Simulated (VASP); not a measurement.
# Band structure of La₂Sb, by element

La₂Sb (space group I4/mmm, No. 139), a = 4.629 Å and c = 18.098 Å. Computed with PBEsol in VASP (6 × 6 × 6 k-points). The size of the dots shows how much of each state lies on each element, as shares of the weight projected on atoms.

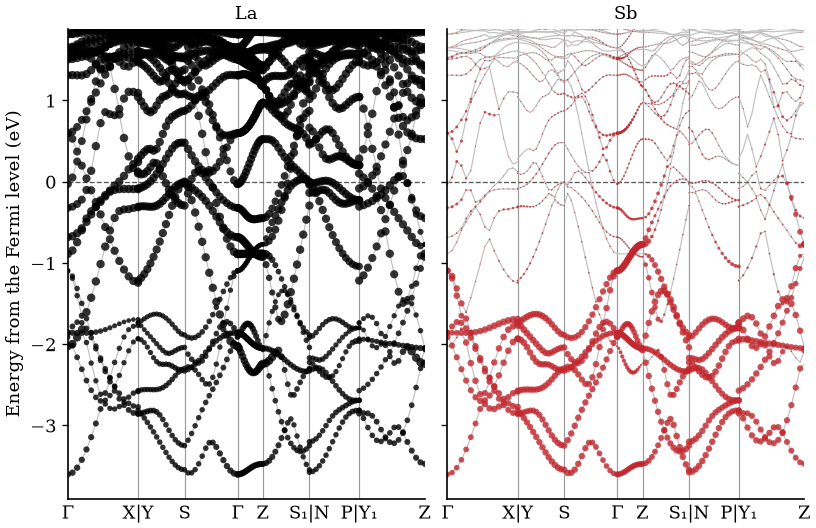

Within 0.3 eV of the Fermi level the states on these lines have 96 % of their weight on La and 4 % on Sb. Spin–orbit coupling is left out; with Sb in the crystal it would split and shift some of these bands, gaps included.

Cost of the run (VASP, SCF and bands, PBEsol, La2Sb, 6 atoms, k-mesh 6×6×6, cutoff 400 eV): 5.7 min of wall time on 4 MPI ranks of Intel Xeon Platinum 8559C (Emerald Rapids), shared host.
